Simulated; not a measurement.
Run report: LiAl27, geometry relaxation (part 1 of 2)

- system: LiAl27 (defect cell, 28 atoms in the cell)
- method: DFT, PBE, dispersion d3bj, plane waves, PAW, no spin polarisation

The structure derives from a Materials Project entry.

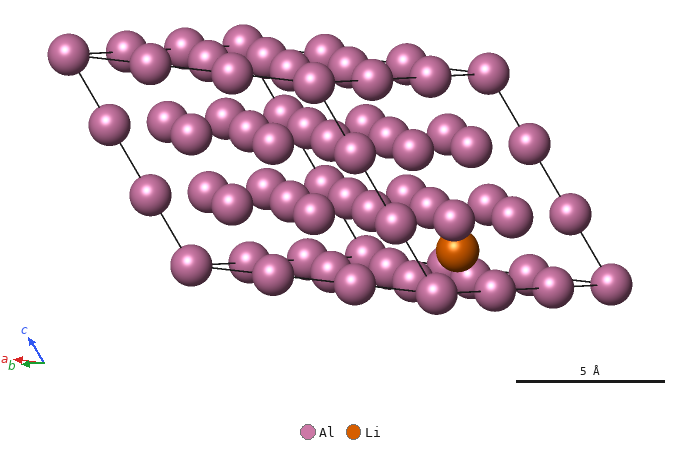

Fig. 1: The starting structure (spheres-only view of the cell of the calculation, seen at an oblique angle). An atom can appear more than once, as a periodic image.

**Summary**

- outcome: converged
- electrons treated: 84
- free energy: −14723.7585 eV
- Fermi energy: 8.002 eV
- gap on the k-point mesh: none (metallic)
- final volume: 445.63 Å³
- largest force (length of the vector) at the end: 0.002 eV/Å
- hardware: 4 threads of Intel Xeon @ 2.50GHz (Skylake/Cascade Lake), 189 GiB of memory available, shared host
- wall time: 2.2 min (CPU time 8.4 min)
- peak memory: 1.1 GiB

**Remarks**

Settings chosen away from the usual ones: scf.eigensolver.kind set to davidson; hamiltonian.dispersion set to d3bj; scf.occupations.method set to methfessel_paxton (from gaussian).

**Input**
```yaml
crystal:
  lattice:
    - [0.0, 6.0624313821, -6.0624313821]
    - [-6.0624313821, 0.0, -6.0624313821]
    - [-6.0624313821, 6.0624313821, 0.0]
  atoms:
    - { symbol: Al, position: [0.6666666667, 0.6666666667, 0.0] }
    - { symbol: Al, position: [0.3333333333, 0.6666666667, 0.0] }
    - { symbol: Al, position: [0.6666666667, 0.3333333333, 0.0] }
    - { symbol: Al, position: [0.0, 0.6666666667, 0.0] }
    - { symbol: Al, position: [0.3333333333, 0.3333333333, 0.0] }
    - { symbol: Al, position: [0.6666666667, 0.0, 0.0] }
    - { symbol: Al, position: [0.0, 0.3333333333, 0.0] }
    - { symbol: Al, position: [0.3333333333, 0.0, 0.0] }
    - { symbol: Al, position: [0.0, 0.0, 0.0] }
    - { symbol: Al, position: [0.6666666667, 0.6666666667, 0.3333333333] }
    - { symbol: Al, position: [0.3333333333, 0.6666666667, 0.3333333333] }
    - { symbol: Al, position: [0.6666666667, 0.3333333333, 0.3333333333] }
    - { symbol: Al, position: [0.0, 0.6666666667, 0.3333333333] }
    - { symbol: Al, position: [0.3333333333, 0.3333333333, 0.3333333333] }
    - { symbol: Al, position: [0.6666666667, 0.0, 0.3333333333] }
    - { symbol: Al, position: [0.0, 0.3333333333, 0.3333333333] }
    - { symbol: Al, position: [0.3333333333, 0.0, 0.3333333333] }
    - { symbol: Al, position: [0.0, 0.0, 0.3333333333] }
    - { symbol: Al, position: [0.6666666667, 0.6666666667, 0.6666666667] }
    - { symbol: Al, position: [0.3333333333, 0.6666666667, 0.6666666667] }
    - { symbol: Al, position: [0.6666666667, 0.3333333333, 0.6666666667] }
    - { symbol: Al, position: [0.0, 0.6666666667, 0.6666666667] }
    - { symbol: Al, position: [0.3333333333, 0.3333333333, 0.6666666667] }
    - { symbol: Al, position: [0.6666666667, 0.0, 0.6666666667] }
    - { symbol: Al, position: [0.0, 0.3333333333, 0.6666666667] }
    - { symbol: Al, position: [0.3333333333, 0.0, 0.6666666667] }
    - { symbol: Al, position: [0.0, 0.0, 0.6666666667] }
    - { symbol: Li, position: [0.1937882169, 0.4976140375, 0.1568266087] }
basis:
  ecutwfc: 420
  xc_grid: 2
kpoints:
  mp_grid: { grid: [3, 3, 3], shift: [0.0, 0.0, 0.0] }
hamiltonian:
  xc: pbe
  dispersion: d3bj
scf:
  occupations: { method: methfessel_paxton, width: 0.1 }
  eigensolver: { kind: davidson }
output:
  forces: true
  eigenvalues: true
relax:
  adjacent_minimum: "off"
  f_tol: 0.02
  max_steps: 60
```

Launched with:
```bash
dft run input.yaml --threads 4 --pin off --max-ram 10240MiB --backend cpu --events-out ev --progress --plain --runs-dir out
```

**The program's output**
```
Engine: dft, x86_64-unknown-linux-gnu
Pseudopotentials: kind: paw
Pseudopotential: Al, paw, valence charge 3, recommended cutoff 420 eV (normal), Al.paw
Pseudopotential: Li, paw, valence charge 3, recommended cutoff 420 eV (normal), Li.paw
Functional definition: PBE
  parameter kappa = 0.804
  parameter beta = 0.06672455060314922
  exchange = pbe_x(kappa = kappa, mu = beta*pi^2/3)
  correlation = pbe_c(beta = beta)
Crystal: 28 atoms, lattice volume = 445.626 Å³
Basis set: ecut = 420 eV, 8657 PW (Γ), exchange–correlation on 120×120×120 points (8 copies of the dense FFT grid, shifted against one another)
Bands: 70, of which v1, the nominal top of the filled ones, is band 42 counted from 1 (41 counted from 0)
Symmetry: 1 space group operations
Space group: P1 (ITA 1), of the structure as read, at distance tolerance 7.6e-5 Å
k-points: 14 of 27 (time reversal used)
Non-local potential: Al, projectors of the file, l = 0: 2, l = 1: 2, l = 2: 1
Non-local potential: Li, projectors of the file, l = 0: 3, l = 1: 2, l = 2: 1
PAW form: soft (Blöchl's): semilocal exchange-correlation on the pseudo side does not see the compensation charge
PAW one-centre angular grid: Al, 110 points (default); XC on 64 Gauss nodes
PAW one-centre angular grid: Li, 110 points (default); XC on 64 Gauss nodes
Initial density: superposition of atomic densities (neutral atoms: chi_scale 0, normalization atom), corrected by the library's trained network
Initial wavefunctions: pseudopotential atomic-orbital guess
Functional: x = pbe(κ = 0.804, μ = 0.2195149727645171), c = pbe(β = 0.06672455060314922)
SCF iter   1: F=—  HF=-14721.737344 eV  |F-HF|=—  |Δ(HF+E_count)|=         —  Δρ=1.72e-3  dr2=4.98e-2  ethr=1.77e-3  ⟨swp⟩=16.2  Hψ=6328  notcnv=5
preconditioner: auto → Kerker (q_TF=auto, 2.066 Å⁻¹)  [metal: Δε(μ)=0.056 eV  Ē_g=6.787 eV  σ=0.100 eV  W_gap=0.42  n_scr=58 (ndim 8)  ℏωp=15.9 eV  f_vac=0.000  D(μ)=20.92/eV (n_scr^D=168)]
SCF iter   2: F=—  HF=-14721.735470 eV  |F-HF|=—  |Δ(HF+E_count)|=   1.87e-3  S|Δr|=    0.00e0  Δρ=1.03e-3  dr2=1.40e-2  ethr=5.93e-5  ⟨swp⟩=9.2  Hψ=2086  notcnv=3  defer=18
iter 3 solved again at ethr=1.53e-7 eV; its pass at ethr=1.66e-5 eV (dr2=1.29e-4 eV) is discarded
SCF iter   3: F=—  HF=-14721.733791 eV  |F-HF|=—  |Δ(HF+E_count)|=   1.68e-3  S|Δr|=    0.00e0  Δρ=1.50e-4  dr2=2.41e-4  ethr=1.53e-7  ⟨swp⟩=5.5  Hψ=4822  notcnv=0  defer=5
eigensolver tolerance schedule calibrated: the retry pair's looser diagonalisation under-reported the residual by θ = 0.47 (0.23/decade); ethr = c·dr2/N_el runs at the constant in force after the calibration composes with the one it found (an armed cap, an earlier calibration), c = 1.9e-2
SCF iter   4: F=—  HF=-14721.734395 eV  |F-HF|=—  |Δ(HF+E_count)|=   6.04e-4  S|Δr|=    0.00e0  Δρ=4.06e-5  dr2=1.96e-5  ethr=5.47e-8  ⟨swp⟩=4.3  Hψ=2019  notcnv=0  defer=4
SCF iter   5: F=-14721.734391 eV  HF=-14721.734392 eV  |F-HF|=8.13e-7  |Δ(HF+E_count)|=   3.54e-6  S|Δr|=    0.00e0  Δρ=8.30e-6  dr2=1.04e-6  ethr=4.45e-9  ⟨swp⟩=4.1  Hψ=2245  notcnv=0  defer=1
SCF 1 converged in 5 iterations: F = -14721.734391 eV  dr2 = 1.04e-6
  Residual-converged pass: ⟨swp⟩=3.0  Hψ=1835  notcnv=0  max |occ|·‖R‖ = 6.2e-5 eV (tolerance 6.7e-5 eV)  dr2=9.84e-7  dr2_onsite=1.86e-8  max |Δocc| = 1.7e-8
  greatest PAW one-centre occupation: 1.001 electrons in one spin orbital (limit 2), on the Li atom at site 27 (counted from 0), in its partial waves of l = 0
relax step   1: F+E_penalty+E_count = -14721.73439107 eV  Δ(F+E_penalty+E_count) = +0.000e0 eV  max|allowed force component| = 4.123e0 eV/Å  Δτ_max = 0.0000 Å  (5 SCF iters, dr2 threshold 1.00e-5 eV, accepted)
Initial density: handed on by an earlier stage of this run
Initial wavefunctions: those handed on with the density
iter 1 solved again at ethr=7.01e-4 eV; its pass at ethr=1.00e-1 eV (dr2=5.89e-1 eV) is discarded
SCF iter   1: F=—  HF=-14723.091912 eV  |F-HF|=—  |Δ(HF+E_count)|=         —  Δρ=5.02e-3  dr2=6.75e-1  ethr=7.01e-4  ⟨swp⟩=6.9  Hψ=5337  notcnv=0  defer=4
preconditioner: auto → Resta (q_TF=auto, 2.066 Å⁻¹)  ε∞=6.5  [insulator: Δε(μ)=0.076 eV  Ē_g=6.794 eV  σ=0.100 eV  W_gap=0.59  n_scr=58 (ndim 8)  ℏωp=15.9 eV  f_vac=0.000  D(μ)=13.15/eV (n_scr^D=88)  ε∞_Penn≈6.5]
iter 2 solved again at ethr=4.58e-5 eV; its pass at ethr=7.01e-4 eV (dr2=3.84e-2 eV) is discarded
SCF iter   2: F=—  HF=-14722.978639 eV  |F-HF|=—  |Δ(HF+E_count)|=   1.13e-1  S|Δr|=    0.00e0  Δρ=1.83e-3  dr2=3.65e-2  ethr=4.58e-5  ⟨swp⟩=4.1  Hψ=3967  notcnv=0  defer=1
SCF iter   3: F=—  HF=-14722.970737 eV  |F-HF|=—  |Δ(HF+E_count)|=   7.90e-3  S|Δr|=    0.00e0  Δρ=7.37e-4  dr2=3.73e-3  ethr=4.35e-5  ⟨swp⟩=2.7  Hψ=1609  notcnv=0
SCF iter   4: F=—  HF=-14722.970836 eV  |F-HF|=—  |Δ(HF+E_count)|=   9.93e-5  S|Δr|=    0.00e0  Δρ=1.80e-4  dr2=3.38e-4  ethr=4.44e-6  ⟨swp⟩=4.6  Hψ=2387  notcnv=0
SCF iter   5: F=-14722.970760 eV  HF=-14722.970783 eV  |F-HF|=2.25e-5  |Δ(HF+E_count)|=   5.33e-5  S|Δr|=    0.00e0  Δρ=5.32e-5  dr2=3.12e-5  ethr=4.03e-7  ⟨swp⟩=3.1  Hψ=1865  notcnv=0
the search or the solves at the SCF's close seem to have found levels that the self-consistency loop had missed (the run counts 1). By its estimate they hold under 1e-12 electrons; where the run keeps them, the occupations were computed again with them
SCF 2 converged in 5 iterations: F = -14722.970760 eV  dr2 = 3.12e-5
  Residual-converged pass: ⟨swp⟩=3.2  Hψ=2214  notcnv=0  max |occ|·‖R‖ = 2.0e-4 eV (tolerance 2.1e-4 eV)  dr2=3.69e-5  dr2_onsite=7.06e-7  max |Δocc| = 6.3e-7
relax step   2: F+E_penalty+E_count = -14722.97076032 eV  Δ(F+E_penalty+E_count) = -1.236e0 eV  max|allowed force component| = 2.575e0 eV/Å  Δτ_max = 0.1071 Å  (5 SCF iters, dr2 threshold 1.00e-4 eV, accepted)
SCF iter   1: F=—  HF=-14723.883660 eV  |F-HF|=—  |Δ(HF+E_count)|=         —  Δρ=6.35e-3  dr2=1.03e0  ethr=1.86e-2  ⟨swp⟩=4.1  Hψ=2543  notcnv=0
preconditioner: auto → Kerker (q_TF=auto, 2.066 Å⁻¹)  [metal: Δε(μ)=0.023 eV  Ē_g=6.805 eV  σ=0.100 eV  W_gap=0.19  n_scr=58 (ndim 8)  ℏωp=15.9 eV  f_vac=0.000  D(μ)=11.89/eV (n_scr^D=64)]
SCF iter   2: F=—  HF=-14723.791027 eV  |F-HF|=—  |Δ(HF+E_count)|=   9.26e-2  S|Δr|=    0.00e0  Δρ=3.64e-3  dr2=3.00e-1  ethr=1.23e-3  ⟨swp⟩=6.8  Hψ=2448  notcnv=0  defer=8
preconditioner: auto → Resta (q_TF=auto, 2.066 Å⁻¹)  ε∞=6.5  [insulator: Δε(μ)=0.139 eV  Ē_g=6.794 eV  σ=0.100 eV  W_gap=0.55  n_scr=58 (ndim 8)  ℏωp=15.9 eV  f_vac=0.000  D(μ)=11.86/eV (n_scr^D=64)  ε∞_Penn≈6.5]
iter 3 solved again at ethr=2.01e-6 eV; its pass at ethr=3.57e-4 eV (dr2=1.69e-3 eV) is discarded
SCF iter   3: F=—  HF=-14723.741761 eV  |F-HF|=—  |Δ(HF+E_count)|=   4.93e-2  S|Δr|=    0.00e0  Δρ=5.34e-4  dr2=2.45e-3  ethr=2.01e-6  ⟨swp⟩=5.3  Hψ=5428  notcnv=0  defer=2
eigensolver tolerance schedule calibrated: the retry pair's looser diagonalisation under-reported the residual by θ = 0.31 (0.14/decade); ethr = c·dr2/N_el runs at the constant in force after the calibration composes with the one it found (an armed cap, an earlier calibration), c = 5.2e-2
SCF iter   4: F=—  HF=-14723.741600 eV  |F-HF|=—  |Δ(HF+E_count)|=   1.61e-4  S|Δr|=    0.00e0  Δρ=2.10e-4  dr2=1.98e-4  ethr=1.52e-6  ⟨swp⟩=3.1  Hψ=1786  notcnv=0  defer=2
SCF iter   5: F=-14723.741576 eV  HF=-14723.741605 eV  |F-HF|=2.86e-5  |Δ(HF+E_count)|=   5.05e-6  S|Δr|=    0.00e0  Δρ=4.53e-5  dr2=3.49e-5  ethr=1.23e-7  ⟨swp⟩=4.1  Hψ=2350  notcnv=0  defer=1
the search or the solves at the SCF's close seem to have found levels that the self-consistency loop had missed (the run counts 5). By its estimate they hold under 1e-12 electrons; where the run keeps them, the occupations were computed again with them
SCF 3 converged in 5 iterations: F = -14723.741576 eV  dr2 = 3.49e-5
  Residual-converged pass: ⟨swp⟩=3.0  Hψ=1868  notcnv=0  max |occ|·‖R‖ = 2.0e-4 eV (tolerance 2.1e-4 eV)  dr2=3.75e-5  dr2_onsite=1.36e-6  max |Δocc| = 3.4e-7
  greatest PAW one-centre occupation: 1.000 electrons in one spin orbital (limit 2), on the Li atom at site 27 (counted from 0), in its partial waves of l = 0
relax step   3: F+E_penalty+E_count = -14723.74157611 eV  Δ(F+E_penalty+E_count) = -7.708e-1 eV  max|allowed force component| = 1.782e-1 eV/Å  Δτ_max = 0.1695 Å  (5 SCF iters, dr2 threshold 1.00e-4 eV, accepted)
SCF iter   1: F=—  HF=-14723.760122 eV  |F-HF|=—  |Δ(HF+E_count)|=         —  Δρ=1.04e-3  dr2=3.10e-2  ethr=6.53e-4  ⟨swp⟩=4.4  Hψ=2788  notcnv=0
preconditioner: auto → Kerker (q_TF=auto, 2.066 Å⁻¹)  [metal: Δε(μ)=0.031 eV  Ē_g=6.798 eV  σ=0.100 eV  W_gap=0.25  n_scr=58 (ndim 8)  ℏωp=15.9 eV  f_vac=0.000  D(μ)=9.51/eV (n_scr^D=58)]
SCF iter   2: F=—  HF=-14723.757553 eV  |F-HF|=—  |Δ(HF+E_count)|=   2.57e-3  S|Δr|=    0.00e0  Δρ=6.36e-4  dr2=1.08e-2  ethr=3.68e-5  ⟨swp⟩=3.0  Hψ=1774  notcnv=0
iter 3 solved again at ethr=1.04e-7 eV; its pass at ethr=1.29e-5 eV (dr2=8.76e-5 eV) is discarded
SCF iter   3: F=—  HF=-14723.756065 eV  |F-HF|=—  |Δ(HF+E_count)|=   1.49e-3  S|Δr|=    0.00e0  Δρ=1.16e-4  dr2=2.62e-4  ethr=1.04e-7  ⟨swp⟩=5.4  Hψ=4842  notcnv=0
eigensolver tolerance schedule calibrated: the retry pair's looser diagonalisation under-reported the residual by θ = 0.67 (0.32/decade); ethr = c·dr2/N_el runs at the constant in force after the calibration composes with the one it found (an armed cap, an earlier calibration), c = 9.9e-3
SCF iter   4: F=—  HF=-14723.756510 eV  |F-HF|=—  |Δ(HF+E_count)|=   4.45e-4  S|Δr|=    0.00e0  Δρ=3.87e-5  dr2=2.97e-5  ethr=3.08e-8  ⟨swp⟩=4.7  Hψ=2416  notcnv=0
SCF iter   5: F=—  HF=-14723.756505 eV  |F-HF|=—  |Δ(HF+E_count)|=   5.06e-6  S|Δr|=    0.00e0  Δρ=9.84e-6  dr2=2.55e-6  ethr=3.49e-9  ⟨swp⟩=4.1  Hψ=2181  notcnv=0
SCF iter   6: F=-14723.756505 eV  HF=-14723.756505 eV  |F-HF|=4.83e-8  |Δ(HF+E_count)|=   4.10e-7  S|Δr|=    0.00e0  Δρ=1.37e-6  dr2=5.46e-8  ethr=3.00e-10  ⟨swp⟩=4.8  Hψ=2582  notcnv=0
SCF 4 converged in 6 iterations: F = -14723.756505 eV  dr2 = 5.46e-8
  Residual-converged pass: ⟨swp⟩=2.0  Hψ=1579  notcnv=0  max |occ|·‖R‖ = 2.8e-5 eV (tolerance 3.0e-5 eV)  dr2=5.51e-8  dr2_onsite=7.61e-10  max |Δocc| = 7.2e-9
relax step   4: F+E_penalty+E_count = -14723.75650470 eV  Δ(F+E_penalty+E_count) = -1.493e-2 eV  max|allowed force component| = 4.742e-2 eV/Å  Δτ_max = 0.0446 Å  (6 SCF iters, dr2 threshold 1.99e-6 eV, accepted)
SCF iter   1: F=—  HF=-14723.758223 eV  |F-HF|=—  |Δ(HF+E_count)|=         —  Δρ=2.48e-4  dr2=1.54e-3  ethr=2.22e-5  ⟨swp⟩=4.0  Hψ=2600  notcnv=0
preconditioner: auto → Kerker (q_TF=auto, 2.066 Å⁻¹)  [metal: Δε(μ)=0.032 eV  Ē_g=6.796 eV  σ=0.100 eV  W_gap=0.26  n_scr=58 (ndim 8)  ℏωp=15.9 eV  f_vac=0.000  D(μ)=9.55/eV (n_scr^D=58)]
SCF iter   2: F=—  HF=-14723.758007 eV  |F-HF|=—  |Δ(HF+E_count)|=   2.16e-4  S|Δr|=    0.00e0  Δρ=1.55e-4  dr2=5.94e-4  ethr=1.83e-6  ⟨swp⟩=3.0  Hψ=1647  notcnv=0
iter 3 solved again at ethr=6.29e-9 eV; its pass at ethr=7.07e-7 eV (dr2=5.28e-6 eV) is discarded
SCF iter   3: F=—  HF=-14723.757963 eV  |F-HF|=—  |Δ(HF+E_count)|=   4.42e-5  S|Δr|=    0.00e0  Δρ=2.75e-5  dr2=1.39e-5  ethr=6.29e-9  ⟨swp⟩=5.0  Hψ=4777  notcnv=0
eigensolver tolerance schedule calibrated: the retry pair's looser diagonalisation under-reported the residual by θ = 0.62 (0.30/decade); ethr = c·dr2/N_el runs at the constant in force after the calibration composes with the one it found (an armed cap, an earlier calibration), c = 1.1e-2
SCF iter   4: F=—  HF=-14723.758468 eV  |F-HF|=—  |Δ(HF+E_count)|=   5.04e-4  S|Δr|=    0.00e0  Δρ=7.54e-6  dr2=6.61e-7  ethr=1.81e-9  ⟨swp⟩=4.8  Hψ=2503  notcnv=0
SCF iter   5: F=-14723.758468 eV  HF=-14723.758468 eV  |F-HF|=1.42e-8  |Δ(HF+E_count)|=   1.14e-7  S|Δr|=    0.00e0  Δρ=1.19e-6  dr2=1.89e-8  ethr=8.63e-11  ⟨swp⟩=4.1  Hψ=2371  notcnv=0
SCF 5 converged in 5 iterations: F = -14723.758468 eV  dr2 = 1.89e-8
  Residual-converged pass: ⟨swp⟩=3.0  Hψ=1850  notcnv=0  max |occ|·‖R‖ = 6.3e-6 eV (tolerance 6.7e-6 eV)  dr2=1.76e-8  dr2_onsite=5.22e-10  max |Δocc| = 5.8e-10
relax step   5: F+E_penalty+E_count = -14723.75846758 eV  Δ(F+E_penalty+E_count) = -1.963e-3 eV  max|allowed force component| = 2.108e-3 eV/Å  Δτ_max = 0.0060 Å  (5 SCF iters, accepted)
```

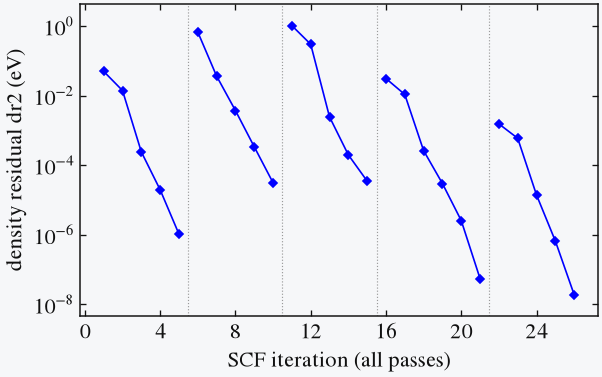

Fig. 2: Convergence of the self-consistent field: density residual dr2 against the SCF iteration. The dotted lines part the SCF passes of the relaxation: geometry steps, rejected trials and re-solves on a re-selected basis. The 5 passes take 5 to 6 iterations each, 26 in all.

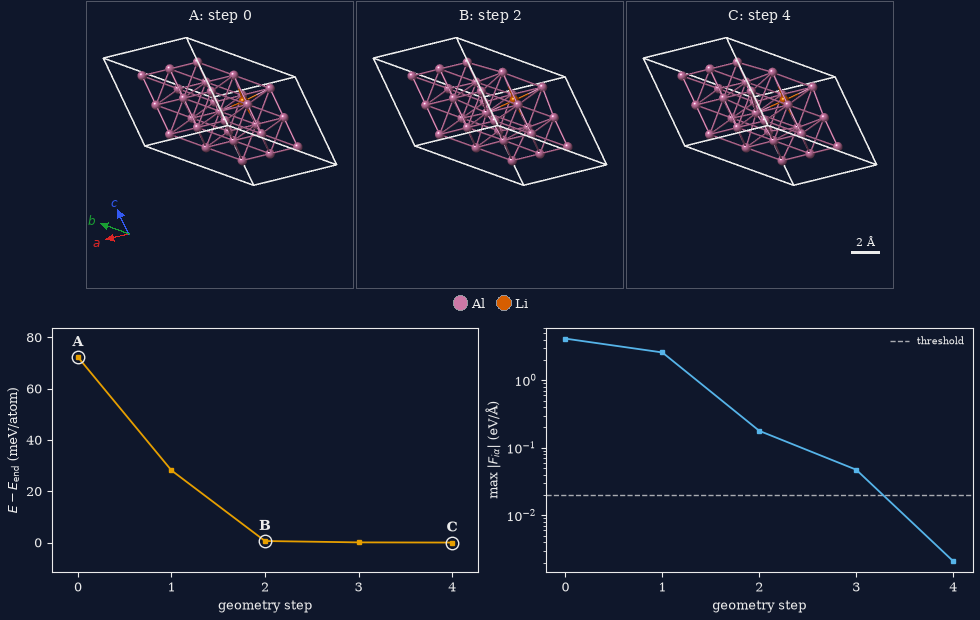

Fig. 3: Frames of the relaxation (ball-and-stick view of the cell of the calculation (origin shifted), seen at an oblique angle) above the curves, on which the letters mark them (the first geometry is step 0 here and step 1 in the log).

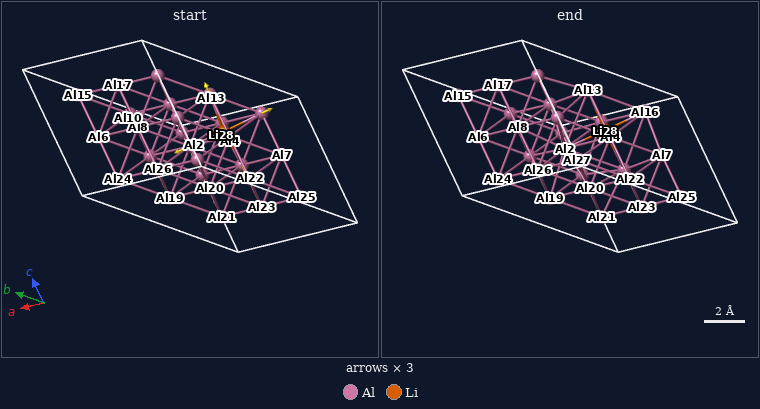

Fig. 4: Before (left) and after (right) the relaxation, at one scale (ball-and-stick view of the cell of the calculation (origin shifted), seen at an oblique angle). The yellow arrows give the displacements, magnified 3 times. Over 4 geometry steps the energy falls by 72.3 meV per atom. The largest force component goes from 4.1 to 0.0021 eV/Å. Al2 moves most: 0.30 Å. By element the largest moves are Al 0.30 Å, Li 0.12 Å. The cell stays as it was. Among the contacts that change: Al2–Al14 2.858 → 3.272 Å, Al2–Al5 2.858 → 3.264 Å, Al2–Al13 2.858 → 3.238 Å, Al2–Li28 1.875 → 2.255 Å. Among the angles that change: Al5–Li28–Al13 169.6° → 175.9°, Al4–Li28–Al14 170.5° → 176.2°, Al2–Li28–Al16 172.7° → 177.7°. (Atoms are counted from 1 in the order of the input.)

```
SCF converged after 5 iterations
Stability not checked: this state was not tested for a lower state beside it, because cold or Methfessel-Paxton smearing, or corrected tetrahedra, fill the levels in a way that the test cannot read (fill_not_monotonic; see scf.lower_state_search)
Free energy (F): -14723.758468 eV
Harris-Foulkes:  -14723.758468 eV  (|F-HF|=1.42e-8)
Internal energy: -14723.763299 eV  (E = F + TS)
E sigma→0 (E₀):  -14723.759675 eV
Entropy (-TS):   0.004831 eV (0.173 meV/atom)
Fermi energy:    8.002008 eV
Step filling:    the computed levels leave a gap of 0.0006 eV = 0.0 smearing widths at the electron count; against every level under it full and every level over it empty, smearing changes F+E_penalty+E_count by -7.401 meV and its σ→0 estimate by -8.609 meV
--- Per-component energies (eV) ---
  E_band       = 223.152871
  E_kinetic    = 650.810928
  E_local      = 133.797186  (includes V_loc(G=0)·N_el)
  E_nonlocal   = 249.715820
  E_hartree    = 52.015938
  E_xc         = -1088.437277
  E_vxc        = -802.064166  (∫ρ·V_xc dr)
  E_paw        = -12641.089065  (= ΣΔE_a)
  E_vpaw       = -113.138444  (= ΣTr[D̂ρ^β])
  E_aug_tail   = -0.000044  (compensation charges beyond the density's cutoff)
  E_ewald      = -2070.960526
  E_disp       = -9.616261  (pairwise vdW)
  E_smearing   = 0.004831  (= −TS)
  E_closure    = 0.000000  (closes the sum)
  Σ components = -14723.758468   (vs F -14723.758468, Δ=0.00e0)
```
